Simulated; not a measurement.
# Elastic-constant calculation of AlRh

- system: AlRh (Pm-3m, 2 atoms in the cell)
- method: DFT, r2SCAN, plane waves, PAW, no spin polarisation

The structure derives from a Materials Project entry.

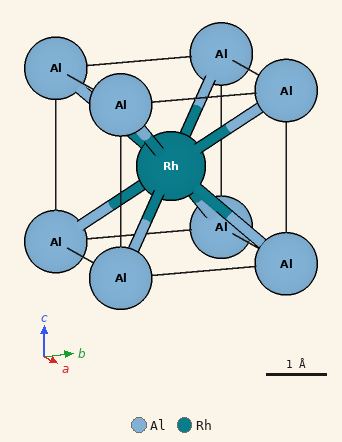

Fig. 1: The structure as given in the input (ball-and-stick view of the cell of the calculation, seen slightly off an axis). An atom can appear more than once, as a periodic image. Near neighbours in the periodic cell (some may lie outside the picture): Al has 8 Rh at 2.58 Å; Rh has 8 Al at 2.58 Å.

## Input file
```yaml
crystal:
  lattice:
    - [2.97785791746, 0.0, 0.0]
    - [0.0, 2.97785791746, 0.0]
    - [0.0, 0.0, 2.97785791746]
  atoms:
    - { symbol: Al, position: [0.0, 0.0, 0.0] }
    - { symbol: Rh, position: [0.5, 0.5, 0.5] }
kpoints:
  mp_grid: { grid: [16, 16, 16] }
scf:
  occupations: { method: fermi_dirac, width: 0.05 }
  eigensolver: { kind: davidson }
hamiltonian:
  xc: r2scan
  pseudopotentials: { kind: paw }
elastic:
  mode: clamped_ion
  stencil: two_point
  amplitude: 0.008
basis:
  ecutrho_ratio: 4
```

Run as:
```bash
dft run input.yaml --threads 1 --pin off --max-ram 2560MiB --backend cpu --events-out ev --progress --plain --runs-dir out
```

## The program's output
```
Engine: dft, x86_64-unknown-linux-gnu
Pseudopotentials: kind: paw
Pseudopotential: Al, paw, valence charge 3, recommended cutoff 500 eV (meta_gga), Al.paw
Pseudopotential: Rh, paw, valence charge 17, recommended cutoff 500 eV (meta_gga), Rh.paw
Functional definition: r2SCAN
  parameter k0 = 0.174
  parameter k1 = 0.065
  parameter a1 = 4.9479
  exchange = r2scan_x(k0 = k0, k1 = k1, a1 = a1)
  correlation = r2scan_c
Crystal: 2 atoms, lattice volume = 26.407 Å³
Basis set: ecut = 500 eV, 691 PW (Γ), exchange–correlation on 96×96×96 points (64 copies of the dense FFT grid, shifted against one another)
Bands: 14, of which v1, the nominal top of the filled ones, is band 10 counted from 1 (9 counted from 0)
Symmetry: 48 space group operations
Space group: Pm-3m (ITA 221), of the structure as read, at distance tolerance 3.0e-5 Å
k-points: 165 of 4096
Non-local potential: Al, projectors of the file, l = 0: 2, l = 1: 2, l = 2: 1
Non-local potential: Rh, projectors of the file, l = 0: 3, l = 1: 2, l = 2: 2, l = 3: 1
PAW form: soft (Blöchl's): semilocal exchange-correlation on the pseudo side does not see the compensation charge
PAW frozen core: Al, regenerated for the run's functional (the file was generated under x = pbe(κ = 0.804, μ = 0.2195149727645171), c = pbe(β = 0.06672455060314922))
PAW frozen core: Rh, regenerated for the run's functional (the file was generated under x = pbe(κ = 0.804, μ = 0.2195149727645171), c = pbe(β = 0.06672455060314922))
PAW one-centre angular grid: Al, 302 points (default); XC on 160 Gauss nodes
PAW one-centre angular grid: Rh, 590 points (default); XC on 160 Gauss nodes
Initial density: superposition of atomic densities (neutral atoms: chi_scale 0, normalization atom), corrected by the library's trained network
Initial wavefunctions: pseudopotential atomic-orbital guess
Functional: x = r2scan, c = r2scan; τ floored in thin density (d = 2e-4 eV/Å³)
SCF iter   1: F=—  HF=-6958.001184 eV  |F-HF|=—  |Δ(HF+E_count)|=         —  Δρ=7.60e-3  dr2=1.12e-2  dr2_τ=2.30e-2  ethr=1.77e-3  ⟨swp⟩=6.8  Hψ=9900  notcnv=0
preconditioner: auto → none  [metal: Δε(μ)=0.009 eV  Ē_g=9.931 eV  σ=0.050 eV  W_gap=0.04  n_scr=6 (ndim 8)  ℏωp=25.0 eV  f_vac=0.000  D(μ)=0.51/eV (n_scr^D=0)  sad-step TF]
SCF iter   2: F=—  HF=-6958.020882 eV  |F-HF|=—  |Δ(HF+E_count)|=   1.97e-2  Δρ=4.93e-3  dr2=4.83e-3  dr2_τ=2.66e-4  ethr=5.58e-5  ⟨swp⟩=3.6  Hψ=5557  notcnv=0  defer=39
SCF iter   3: F=—  HF=-6958.019506 eV  |F-HF|=—  |Δ(HF+E_count)|=   1.38e-3  Δρ=1.57e-3  dr2=5.98e-4  dr2_τ=9.01e-5  ethr=2.41e-5  ⟨swp⟩=3.0  Hψ=5102  notcnv=0  defer=4
SCF iter   4: F=—  HF=-6958.019503 eV  |F-HF|=—  |Δ(HF+E_count)|=   3.07e-6  Δρ=1.20e-3  dr2=4.88e-4  dr2_τ=2.66e-5  ethr=2.99e-6  ⟨swp⟩=3.2  Hψ=5127  notcnv=0  defer=2
SCF iter   5: F=—  HF=-6958.019422 eV  |F-HF|=—  |Δ(HF+E_count)|=   8.13e-5  Δρ=5.26e-4  dr2=9.29e-5  dr2_τ=1.91e-6  ethr=2.44e-6  ⟨swp⟩=2.0  Hψ=4018  notcnv=0  defer=2
iter 6 solved again at ethr=1.16e-8 eV; its pass at ethr=4.64e-7 eV (dr2=2.33e-6 eV) is discarded
SCF iter   6: F=—  HF=-6958.019406 eV  |F-HF|=—  |Δ(HF+E_count)|=   1.60e-5  Δρ=9.25e-5  dr2=2.35e-6  dr2_τ=4.83e-8  ethr=1.16e-8  ⟨swp⟩=3.3  Hψ=8723  notcnv=0  defer=2
SCF iter   7: F=—  HF=-6958.019405 eV  |F-HF|=—  |Δ(HF+E_count)|=   4.24e-7  Δρ=1.06e-5  dr2=1.68e-8  dr2_τ=2.89e-9  ethr=1.16e-8  ⟨swp⟩=2.9  Hψ=4311  notcnv=0  defer=2
SCF iter   8: F=—  HF=-6958.019405 eV  |F-HF|=—  |Δ(HF+E_count)|=   1.02e-8  Δρ=3.09e-6  dr2=1.93e-9  dr2_τ=1.85e-10  ethr=8.38e-11  ⟨swp⟩=4.0  Hψ=5974  notcnv=0  defer=2
SCF iter   9: F=—  HF=-6958.019405 eV  |F-HF|=—  |Δ(HF+E_count)|=  6.82e-11  Δρ=2.65e-7  dr2=9.66e-12  dr2_τ=4.70e-12  ethr=9.66e-12  ⟨swp⟩=2.8  Hψ=4214  notcnv=0  defer=1
SCF iter  10: F=—  HF=-6958.019405 eV  |F-HF|=—  |Δ(HF+E_count)|=  1.00e-11  Δρ=6.29e-8  dr2=6.26e-13  dr2_τ=1.65e-13  ethr=1.00e-12  ⟨swp⟩=3.0  Hψ=4185  notcnv=0
iter 11 closing phase opened: the close's accurate solve read tau_residual=1.13e-13 eV against 1.00e-13 eV; the close is withheld, and while its budget lasts the loop goes on, solving accurately
SCF iter  11: F=-6958.019405 eV  HF=-6958.019405 eV  |F-HF|=1.82e-12  |Δ(HF+E_count)|=    0.00e0  Δρ=2.46e-8  dr2=7.15e-14  dr2_τ=5.09e-14  ethr=1.00e-12  ⟨swp⟩=2.0  Hψ=11028  notcnv=0
SCF iter  12: F=—  HF=-6958.019405 eV  |F-HF|=—  |Δ(HF+E_count)|=  2.73e-12  Δρ=3.72e-8  dr2=9.71e-14  dr2_τ=1.13e-13  ethr=1.00e-12  ⟨swp⟩=1.0  Hψ=2310  notcnv=0
SCF iter  13: F=-6958.019405 eV  HF=-6958.019405 eV  |F-HF|=1.82e-12  |Δ(HF+E_count)|=  9.09e-13  Δρ=1.67e-8  dr2=2.11e-14  dr2_τ=1.86e-14  ethr=1.00e-12  ⟨swp⟩=3.1  Hψ=5627  notcnv=0
the search or the solves at the SCF's close seem to have found levels that the self-consistency loop had missed (the run counts 2). By its estimate they hold under 1e-12 electrons; where the run keeps them, the occupations were computed again with them
SCF 1 converged in 13 iterations: F = -6958.019405 eV  dr2 = 2.11e-14
  Residual-converged pass: the last iteration was solved by the pass's rule, and is the pass (adopted: true)  max |occ|·‖R‖ = 9.8e-9 eV (tolerance 1.0e-8 eV)  dr2=2.11e-14  dr2_τ=1.86e-14  dr2_onsite=7.29e-15
  greatest PAW one-centre occupation: 1.000 electrons in one spin orbital (limit 2), on the Rh atom at site 1 (counted from 0), in its partial waves of l = 1
Initial density: handed on by an earlier stage of this run
Initial wavefunctions: those handed on with the density
iter 1 solved again at ethr=1.00e-12 eV; its pass at ethr=1.00e-1 eV (dr2=2.11e-14 eV) is discarded
SCF iter   1: F=—  HF=-6958.019405 eV  |F-HF|=—  |Δ(HF+E_count)|=         —  Δρ=1.67e-8  dr2=2.11e-14  dr2_τ=1.86e-14  ethr=1.00e-12  ⟨swp⟩=6.9  Hψ=9146  notcnv=0
preconditioner: auto → none  [metal: Δε(μ)=0.027 eV  Ē_g=9.886 eV  σ=0.050 eV  W_gap=0.13  n_scr=6 (ndim 8)  ℏωp=25.0 eV  f_vac=0.000  D(μ)=0.50/eV (n_scr^D=0)]
SCF iter   2: F=-6958.019405 eV  HF=-6958.019405 eV  |F-HF|=9.09e-13  |Δ(HF+E_count)|=  2.73e-12  Δρ=6.85e-9  dr2=3.98e-15  dr2_τ=3.07e-16  ethr=1.00e-12  ⟨swp⟩=2.0  Hψ=4005  notcnv=0
SCF 2 converged in 2 iterations: F = -6958.019405 eV  dr2 = 3.98e-15
  Residual-converged pass: ⟨swp⟩=3.0  Hψ=4167  notcnv=0  max |occ|·‖R‖ = 9.9e-9 eV (tolerance 1.0e-8 eV)  dr2=4.12e-15  dr2_τ=3.01e-16  dr2_onsite=9.47e-16  max |Δocc| = 3.5e-13
Crystal: 2 atoms, lattice volume = 26.195 Å³
Symmetry: 16 space group operations
k-points: 405 of 4096
iter 1 solved again at ethr=3.11e-6 eV; its pass at ethr=1.00e-1 eV (dr2=6.22e-4 eV) is discarded
SCF iter   1: F=—  HF=-6958.014558 eV  |F-HF|=—  |Δ(HF+E_count)|=         —  Δρ=1.48e-3  dr2=5.41e-4  dr2_τ=3.42e-3  ethr=3.11e-6  ⟨swp⟩=4.8  Hψ=31991  notcnv=0  defer=9
preconditioner: auto → none  [metal: Δε(μ)=0.006 eV  Ē_g=9.962 eV  σ=0.050 eV  W_gap=0.03  n_scr=6 (ndim 8)  ℏωp=25.1 eV  f_vac=0.000  D(μ)=0.49/eV (n_scr^D=0)]
SCF iter   2: F=—  HF=-6958.017631 eV  |F-HF|=—  |Δ(HF+E_count)|=   3.07e-3  Δρ=1.48e-3  dr2=5.77e-4  dr2_τ=6.32e-5  ethr=2.71e-6  ⟨swp⟩=3.5  Hψ=14207  notcnv=0  defer=2
iter 3 solved again at ethr=6.53e-8 eV; its pass at ethr=2.71e-6 eV (dr2=1.31e-5 eV) is discarded
SCF iter   3: F=—  HF=-6958.017512 eV  |F-HF|=—  |Δ(HF+E_count)|=   1.19e-4  Δρ=4.88e-4  dr2=1.32e-5  dr2_τ=1.84e-6  ethr=6.53e-8  ⟨swp⟩=3.5  Hψ=21849  notcnv=0
SCF iter   4: F=—  HF=-6958.017518 eV  |F-HF|=—  |Δ(HF+E_count)|=   5.71e-6  Δρ=9.36e-5  dr2=1.70e-6  dr2_τ=3.83e-7  ethr=6.53e-8  ⟨swp⟩=3.0  Hψ=10877  notcnv=0
SCF iter   5: F=—  HF=-6958.017518 eV  |F-HF|=—  |Δ(HF+E_count)|=   1.59e-7  Δρ=4.36e-5  dr2=3.25e-7  dr2_τ=2.30e-8  ethr=8.52e-9  ⟨swp⟩=2.2  Hψ=9927  notcnv=0
SCF iter   6: F=—  HF=-6958.017518 eV  |F-HF|=—  |Δ(HF+E_count)|=   2.04e-8  Δρ=3.56e-6  dr2=2.09e-9  dr2_τ=4.54e-10  ethr=1.63e-9  ⟨swp⟩=3.0  Hψ=11650  notcnv=0
SCF iter   7: F=—  HF=-6958.017518 eV  |F-HF|=—  |Δ(HF+E_count)|=  8.28e-10  Δρ=1.58e-6  dr2=2.91e-10  dr2_τ=4.64e-11  ethr=1.04e-11  ⟨swp⟩=3.9  Hψ=14340  notcnv=0
SCF iter   8: F=—  HF=-6958.017518 eV  |F-HF|=—  |Δ(HF+E_count)|=  1.82e-12  Δρ=1.94e-7  dr2=6.39e-12  dr2_τ=1.49e-12  ethr=1.46e-12  ⟨swp⟩=3.0  Hψ=11067  notcnv=0
SCF iter   9: F=—  HF=-6958.017518 eV  |F-HF|=—  |Δ(HF+E_count)|=  1.82e-12  Δρ=6.26e-8  dr2=4.34e-13  dr2_τ=2.74e-13  ethr=1.00e-12  ⟨swp⟩=2.0  Hψ=9846  notcnv=0
SCF iter  10: F=-6958.017518 eV  HF=-6958.017518 eV  |F-HF|=0.00e0  |Δ(HF+E_count)|=  1.82e-12  Δρ=1.38e-8  dr2=2.33e-14  dr2_τ=6.13e-15  ethr=1.00e-12  ⟨swp⟩=2.0  Hψ=9847  notcnv=0
SCF 3 converged in 10 iterations: F = -6958.017518 eV  dr2 = 2.33e-14
  Residual-converged pass: ⟨swp⟩=4.0  Hψ=15492  notcnv=0  max |occ|·‖R‖ = 1.0e-8 eV (tolerance 1.0e-8 eV)  dr2=4.77e-14  dr2_τ=1.28e-14  dr2_onsite=8.68e-15  max |Δocc| = 3.8e-9
Crystal: 2 atoms, lattice volume = 26.618 Å³
iter 1 solved again at ethr=2.10e-8 eV; its pass at ethr=1.00e-1 eV (dr2=4.19e-6 eV) is discarded
SCF iter   1: F=—  HF=-6958.017316 eV  |F-HF|=—  |Δ(HF+E_count)|=         —  Δρ=6.15e-4  dr2=3.55e-6  dr2_τ=1.71e-6  ethr=2.10e-8  ⟨swp⟩=4.7  Hψ=24558  notcnv=0  defer=42
preconditioner: auto → none  [metal: Δε(μ)=0.004 eV  Ē_g=9.816 eV  σ=0.050 eV  W_gap=0.02  n_scr=6 (ndim 8)  ℏωp=24.9 eV  f_vac=0.000  D(μ)=0.51/eV (n_scr^D=0)]
SCF iter   2: F=—  HF=-6958.017519 eV  |F-HF|=—  |Δ(HF+E_count)|=   2.04e-4  Δρ=3.04e-4  dr2=7.05e-7  dr2_τ=4.95e-6  ethr=1.77e-8  ⟨swp⟩=3.0  Hψ=10953  notcnv=0
SCF iter   3: F=—  HF=-6958.017583 eV  |F-HF|=—  |Δ(HF+E_count)|=   6.34e-5  Δρ=7.64e-5  dr2=7.53e-7  dr2_τ=2.56e-7  ethr=3.53e-9  ⟨swp⟩=3.7  Hψ=13140  notcnv=0
iter 4 solved again at ethr=1.11e-10 eV; its pass at ethr=3.53e-9 eV (dr2=2.22e-8 eV) is discarded
SCF iter   4: F=—  HF=-6958.017584 eV  |F-HF|=—  |Δ(HF+E_count)|=   1.18e-6  Δρ=4.20e-5  dr2=2.34e-8  dr2_τ=9.33e-8  ethr=1.11e-10  ⟨swp⟩=3.1  Hψ=21788  notcnv=0
SCF iter   5: F=—  HF=-6958.017585 eV  |F-HF|=—  |Δ(HF+E_count)|=   1.19e-6  Δρ=8.53e-6  dr2=9.85e-10  dr2_τ=3.79e-9  ethr=1.11e-10  ⟨swp⟩=3.4  Hψ=12202  notcnv=0
SCF iter   6: F=—  HF=-6958.017585 eV  |F-HF|=—  |Δ(HF+E_count)|=   5.18e-8  Δρ=5.14e-7  dr2=2.00e-11  dr2_τ=4.42e-12  ethr=4.93e-12  ⟨swp⟩=4.0  Hψ=12827  notcnv=0
SCF iter   7: F=—  HF=-6958.017585 eV  |F-HF|=—  |Δ(HF+E_count)|=  7.46e-11  Δρ=6.43e-8  dr2=7.59e-13  dr2_τ=2.16e-13  ethr=1.00e-12  ⟨swp⟩=2.0  Hψ=9849  notcnv=0
SCF iter   8: F=-6958.017585 eV  HF=-6958.017585 eV  |F-HF|=9.09e-13  |Δ(HF+E_count)|=  9.09e-13  Δρ=2.11e-8  dr2=5.27e-14  dr2_τ=1.98e-14  ethr=1.00e-12  ⟨swp⟩=2.0  Hψ=9849  notcnv=0
SCF 4 converged in 8 iterations: F = -6958.017585 eV  dr2 = 5.27e-14
  Residual-converged pass: ⟨swp⟩=4.0  Hψ=16287  notcnv=0  max |occ|·‖R‖ = 1.0e-8 eV (tolerance 1.0e-8 eV)  dr2=7.66e-14  dr2_τ=3.99e-14  dr2_onsite=2.41e-14  max |Δocc| = 2.4e-9
Crystal: 2 atoms, lattice volume = 26.406 Å³
Symmetry: 8 space group operations
k-points: 657 of 4096
iter 1 solved again at ethr=3.91e-7 eV; its pass at ethr=1.00e-1 eV (dr2=7.82e-5 eV) is discarded
SCF iter   1: F=—  HF=-6958.017887 eV  |F-HF|=—  |Δ(HF+E_count)|=         —  Δρ=8.39e-4  dr2=5.90e-5  dr2_τ=1.14e-3  ethr=3.91e-7  ⟨swp⟩=5.0  Hψ=52295  notcnv=0  defer=48
preconditioner: auto → none  [metal: Δε(μ)=0.005 eV  Ē_g=9.886 eV  σ=0.050 eV  W_gap=0.02  n_scr=6 (ndim 8)  ℏωp=25.0 eV  f_vac=0.000  D(μ)=0.50/eV (n_scr^D=0)]
iter 2 solved again at ethr=2.16e-8 eV; its pass at ethr=2.95e-7 eV (dr2=4.32e-6 eV) is discarded
SCF iter   2: F=—  HF=-6958.018722 eV  |F-HF|=—  |Δ(HF+E_count)|=   8.35e-4  Δρ=3.05e-4  dr2=4.30e-6  dr2_τ=3.18e-6  ethr=2.16e-8  ⟨swp⟩=2.1  Hψ=38596  notcnv=0  defer=1
SCF iter   3: F=—  HF=-6958.018746 eV  |F-HF|=—  |Δ(HF+E_count)|=   2.35e-5  Δρ=1.08e-4  dr2=6.64e-7  dr2_τ=3.28e-7  ethr=2.15e-8  ⟨swp⟩=2.2  Hψ=16077  notcnv=0  defer=1
SCF iter   4: F=—  HF=-6958.018749 eV  |F-HF|=—  |Δ(HF+E_count)|=   3.22e-6  Δρ=5.14e-5  dr2=8.25e-7  dr2_τ=5.97e-8  ethr=3.32e-9  ⟨swp⟩=3.5  Hψ=20409  notcnv=0  defer=2
SCF iter   5: F=—  HF=-6958.018749 eV  |F-HF|=—  |Δ(HF+E_count)|=   1.52e-7  Δρ=9.33e-6  dr2=6.95e-9  dr2_τ=1.22e-9  ethr=3.32e-9  ⟨swp⟩=3.0  Hψ=18427  notcnv=0  defer=2
SCF iter   6: F=—  HF=-6958.018749 eV  |F-HF|=—  |Δ(HF+E_count)|=   2.56e-9  Δρ=1.28e-6  dr2=1.24e-10  dr2_τ=9.11e-11  ethr=3.48e-11  ⟨swp⟩=3.6  Hψ=21778  notcnv=0
SCF iter   7: F=—  HF=-6958.018749 eV  |F-HF|=—  |Δ(HF+E_count)|=  4.41e-10  Δρ=4.27e-7  dr2=6.08e-12  dr2_τ=6.58e-12  ethr=1.00e-12  ⟨swp⟩=3.1  Hψ=18618  notcnv=0
SCF iter   8: F=-6958.018749 eV  HF=-6958.018749 eV  |F-HF|=3.64e-12  |Δ(HF+E_count)|=  5.91e-11  Δρ=3.05e-8  dr2=6.39e-14  dr2_τ=9.27e-14  ethr=1.00e-12  ⟨swp⟩=2.0  Hψ=15951  notcnv=0
SCF 5 converged in 8 iterations: F = -6958.018749 eV  dr2 = 6.39e-14
  Residual-converged pass: ⟨swp⟩=4.2  Hψ=27722  notcnv=0  max |occ|·‖R‖ = 1.0e-8 eV (tolerance 1.0e-8 eV)  dr2=5.79e-14  dr2_τ=9.86e-14  dr2_onsite=1.41e-14  max |Δocc| = 2.1e-9
iter 1 solved again at ethr=3.70e-9 eV; its pass at ethr=1.00e-1 eV (dr2=7.39e-7 eV) is discarded
SCF iter   1: F=—  HF=-6958.018655 eV  |F-HF|=—  |Δ(HF+E_count)|=         —  Δρ=3.64e-4  dr2=7.42e-7  dr2_τ=1.11e-7  ethr=3.70e-9  ⟨swp⟩=4.7  Hψ=40939  notcnv=0  defer=23
preconditioner: auto → none  [metal: Δε(μ)=0.004 eV  Ē_g=9.886 eV  σ=0.050 eV  W_gap=0.02  n_scr=6 (ndim 8)  ℏωp=25.0 eV  f_vac=0.000  D(μ)=0.50/eV (n_scr^D=0)]
SCF iter   2: F=—  HF=-6958.018725 eV  |F-HF|=—  |Δ(HF+E_count)|=   7.03e-5  Δρ=1.84e-4  dr2=3.89e-7  dr2_τ=2.05e-6  ethr=3.70e-9  ⟨swp⟩=3.0  Hψ=19805  notcnv=0  defer=1
SCF iter   3: F=—  HF=-6958.018744 eV  |F-HF|=—  |Δ(HF+E_count)|=   1.87e-5  Δρ=8.70e-5  dr2=2.67e-7  dr2_τ=4.42e-7  ethr=1.95e-9  ⟨swp⟩=3.0  Hψ=19956  notcnv=0
iter 4 solved again at ethr=7.14e-12 eV; its pass at ethr=1.33e-9 eV (dr2=1.43e-9 eV) is discarded
SCF iter   4: F=—  HF=-6958.018749 eV  |F-HF|=—  |Δ(HF+E_count)|=   4.83e-6  Δρ=4.13e-6  dr2=1.39e-9  dr2_τ=3.77e-10  ethr=7.14e-12  ⟨swp⟩=3.5  Hψ=38738  notcnv=0
SCF iter   5: F=—  HF=-6958.018749 eV  |F-HF|=—  |Δ(HF+E_count)|=   5.66e-9  Δρ=9.23e-7  dr2=9.02e-11  dr2_τ=4.90e-11  ethr=6.95e-12  ⟨swp⟩=3.4  Hψ=22001  notcnv=0
SCF iter   6: F=—  HF=-6958.018749 eV  |F-HF|=—  |Δ(HF+E_count)|=  1.64e-10  Δρ=3.10e-7  dr2=1.11e-11  dr2_τ=2.11e-12  ethr=1.00e-12  ⟨swp⟩=2.1  Hψ=15995  notcnv=0
SCF iter   7: F=—  HF=-6958.018749 eV  |F-HF|=—  |Δ(HF+E_count)|=  8.19e-12  Δρ=5.43e-8  dr2=3.32e-13  dr2_τ=5.65e-14  ethr=1.00e-12  ⟨swp⟩=2.0  Hψ=15950  notcnv=0
SCF iter   8: F=-6958.018749 eV  HF=-6958.018749 eV  |F-HF|=2.73e-12  |Δ(HF+E_count)|=  1.82e-12  Δρ=7.97e-9  dr2=7.65e-15  dr2_τ=9.07e-16  ethr=1.00e-12  ⟨swp⟩=2.0  Hψ=15950  notcnv=0
SCF 6 converged in 8 iterations: F = -6958.018749 eV  dr2 = 7.65e-15
  Residual-converged pass: ⟨swp⟩=4.0  Hψ=25926  notcnv=0  max |occ|·‖R‖ = 1.0e-8 eV (tolerance 1.0e-8 eV)  dr2=7.91e-15  dr2_τ=1.50e-15  dr2_onsite=1.21e-15  max |Δocc| = 3.2e-10
SCF converged after 2 iterations
Free energy (F): -6958.019405 eV
Harris-Foulkes:  -6958.019405 eV  (|F-HF|=9.09e-13)
Internal energy: -6958.015350 eV  (E = F + TS)
E sigma→0 (E₀):  -6958.017378 eV
Entropy (-TS):   -0.004055 eV (-2.028 meV/atom)
Fermi energy:    17.066387 eV
--- Per-component energies (eV) ---
  E_band       = -163.173397
  E_kinetic    = 602.756507
  E_local      = -2172.870269  (includes V_loc(G=0)·N_el)
  E_nonlocal   = 364.714803
  E_hartree    = 824.243010
  E_xc         = -256.141818
  E_vxc        = -350.019599  (∫ρ·V_xc dr)
  E_paw        = -4078.246032  (= ΣΔE_a)
  E_vpaw       = -279.581324  (= ΣTr[D̂ρ^β])
  E_aug_tail   = 0.000633  (compensation charges beyond the density's cutoff)
  E_vtau       = 23.339834  (kinetic-family band-sum trace: ∫τ·v_τ [+ j·A + Jᵃ·Aᵃ] dr)
  E_ewald      = -2242.042118
  E_core_change = -0.430067  (= ΣΔE_core)
  E_smearing   = -0.004055  (= −TS)
  E_closure    = -0.000000  (closes the sum)
  Σ components = -6958.019405   (vs F -6958.019405, Δ=0.00e0)
--- Forces (eV/Å), atoms counted from 1 ---
  atom   1  Al    -0.00000000    -0.00000000    -0.00000000
  atom   2  Rh     0.00000000    -0.00000000     0.00000000
  max |Σ_I F_I| component: 1.09e-28 eV/Å
--- Stress (GPa, compression-positive) ---
       -0.018674      -0.000000       0.000000
        0.000000      -0.018674       0.000000
       -0.000000       0.000000      -0.018674
  P = ⅓ Tr σ = -0.0187 GPa (-0.187 kbar)
--- Band table (eV; the first three rows and the last of 165) ---
  k-point 0: bands = ["-64.1630", "-31.2221", "-31.2221", "-31.2221", "5.6185", "11.8283", "11.8283", "15.1595", "15.1595", "15.1595", "22.4446", "22.4446", "22.4446", "26.9471"]
  k-point 1: bands = ["-64.1626", "-31.2283", "-31.2216", "-31.2216", "5.6968", "11.8537", "11.8544", "15.0816", "15.0816", "15.1675", "21.9715", "22.5862", "22.5862", "26.8125"]
  k-point 2: bands = ["-64.1613", "-31.2459", "-31.2201", "-31.2201", "5.9291", "11.9188", "11.9272", "14.8715", "14.8715", "15.1903", "20.9391", "22.9872", "22.9872", "26.4408"]
  k-point 164: bands = ["-64.1286", "-31.3467", "-31.3467", "-31.3467", "10.7542", "10.7542", "10.7542", "16.5676", "16.5676", "19.3603", "19.9909", "19.9909", "19.9909", "24.0305"]
--- Elastic constants: 2 strain directions × 2 members + reference (group order 48) ---
  dense FFT box of the reference and of every strained cell: 24×24×24
  strains applied: 11, 23; error gains: componentwise 1.00 (the most a stress slope's error grows in a printed constant), spectral 1.73 (1 for all six strains in a standard setting)
  C = ∂σ_k/∂η_j (tension-positive GPa; Voigt order 11 22 33 23 13 12):
       351.241    145.716    145.716     -0.000     -0.000     -0.000
       145.716    351.241    145.716     -0.000     -0.000     -0.000
       145.716    145.716    351.241     -0.000     -0.000     -0.000
         0.000     -0.000     -0.000    124.330      0.000      0.000
        -0.000     -0.000      0.000     -0.000    124.330     -0.000
        -0.000     -0.000      0.000      0.000      0.000    124.330
  reference stress σ⁰ (GPa):      0.019      0.019      0.019     -0.000      0.000      0.000
  C* (energy form; C + prestress term) asymmetry max|C*_kj − C*_jk| = 1.137e-13 GPa — a small one proves nothing (zero by symmetry where the batch's group is 432, −43m or m−3m); a large one is finite-difference/SCF noise where every solve meets its electron count
  moduli (Voigt/Reuss/Hill, GPa): K = 214.22/214.22/214.22   G = 115.70/114.70/115.20   E = 293.07   ν = 0.272
  mechanically stable: yes (min eigenvalue of sym C = 124.33 GPa)
  strain η (Voigt 11):  stress-route row diagonal C_11 = 351.24 GPa, energy-path curvature d²(F+E_count+ΔE)/dδ²/Ω₀ = 351.39 GPa
         δ    σ_11 (GPa)             F (eV)   n_scf  n_hpsi   n_pw
    -8.000e-3      -2.9251       -6958.0175178      10  166901    691
     8.000e-3       2.6947       -6958.0175850       8  137279    699
  strain η (Voigt 23):  stress-route row diagonal C_44 = 124.33 GPa, energy-path curvature d²(F+E_count+ΔE)/dδ²/Ω₀ = 124.47 GPa
         δ    σ_23 (GPa)             F (eV)   n_scf  n_hpsi   n_pw
    -8.000e-3      -0.9946       -6958.0187486       8  239313    691
     8.000e-3       0.9946       -6958.0187486       8  224706    691
```

## Results in brief

| quantity | value |
| --- | --- |
| outcome | converged |
| space group (tolerance 0.01 Å) | Pm-3m (221) |
| electrons treated | 20 |
| free energy | −6958.0194 eV |
| Fermi energy | 17.066 eV |
| pressure | −0.02 GPa |
| largest force (length of the vector) | under 0.001 eV/Å |
| hardware | 1 thread of AMD EPYC (Zen 3), 32 GiB of memory available, shared host |
| wall time | 96 s |
| peak memory | 0.58 GiB |

## Notes

Settings chosen away from the usual ones: scf.eigensolver.kind = "davidson", basis.ecutrho_ratio = 4.
